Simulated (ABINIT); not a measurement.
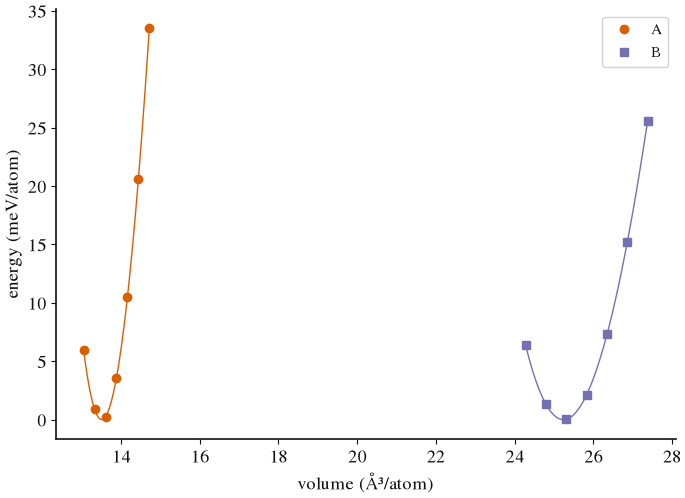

The figure compares two calculations of the energy against volume, each curve from its own zero. The first is for CaO, space group Fm-3m (No. 225).

The cell holds 2 atoms.

Calculation (ABINIT 10.8.3): plane-wave DFT, no spin polarisation; energies at scaled volumes of the given cell, shape and fractions fixed, counted from the fit's minimum, third-order Birch-Murnaghan fit. Level: PBEsol.

```
       setting                                    value
        k mesh                                 10×10×10
   occupations                              Fermi–Dirac
smearing width                                  0.05 eV
    potentials  PseudoDojo NC SR PBEsol v0.4.1 standard
   wave cutoff                                  1143 eV
```

In the second, O is replaced by Se on all its sites, which gives CaSe in the same structure. The second calculation uses wave cutoff 1170.0896 eV and k mesh 8×8×8.

**Which of A and B is the second calculation, and what did the change do?**

B. The equilibrium volume rises from 13.51 to 25.24 Å³/atom (+87 %) and the bulk modulus falls from 116 to 52 GPa (−55 %).

For both, limits of the calculation: pressures at fixed basis lie under the slope of the energies.

V0 and the bulk modulus come from third-order Birch–Murnaghan fits.

Time and hardware: of two timed runs behind this (PBEsol equation of state; inputs of 2 atoms), the shorter needed 91 s of wall time and the longer 98 s, on 4 MPI ranks of AMD EPYC 9R45 (Zen 5) or Arm Neoverse V1. Launch command: `mpirun --bind-to none -np 4 abinit run.abi > log 2>&1`. The hosts were shared with other jobs, which can slow a run.
